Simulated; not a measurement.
# CrPdO₂: magnetic order against temperature

CrPdO₂ in the trigonal space group R3̄m, a = 2.944 Å and c = 18.058 Å. Classical Heisenberg spins (512 of them), simulated by Monte Carlo with exchange couplings computed with PBEsol with a Hubbard term (U − J = 3.5 eV on Cr, a chosen value on which the result depends).

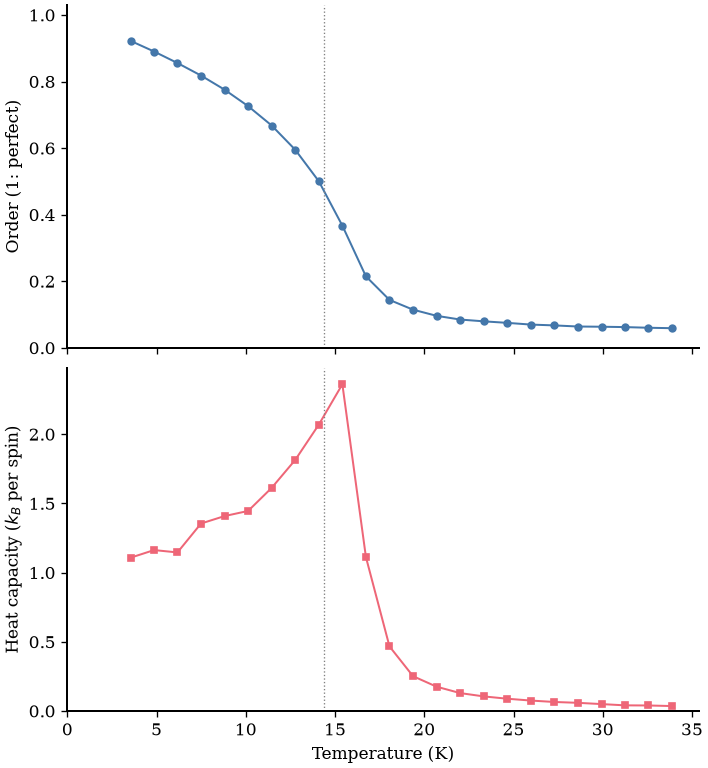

The heat capacity peaks near 14.4 K, where the ferromagnetic order breaks down; the grid of temperatures makes this uncertain by some 1.3 K. Mean-field theory with the same couplings puts the transition at 18.4 K, about 30 % higher, because it leaves out the fluctuations of neighbouring spins. Couplings and temperature belong to the order that was computed; the real material may order differently. Above the peak a little order remains because the simulated piece of crystal is finite, and the scatter of the points is statistical. Towards low temperature the heat capacity tends to one k_B per spin, not to zero: the spins are classical vectors.

The run (SCF, exchange couplings and bands, from a saved state, PBEsol+U, spin-polarised, CrPdO2, 4 atoms, k-mesh 10×10×10, cutoff 420 eV) took 13 min on 4 threads of Arm Neoverse V1, shared host. The earlier runs whose files it reads are not counted.
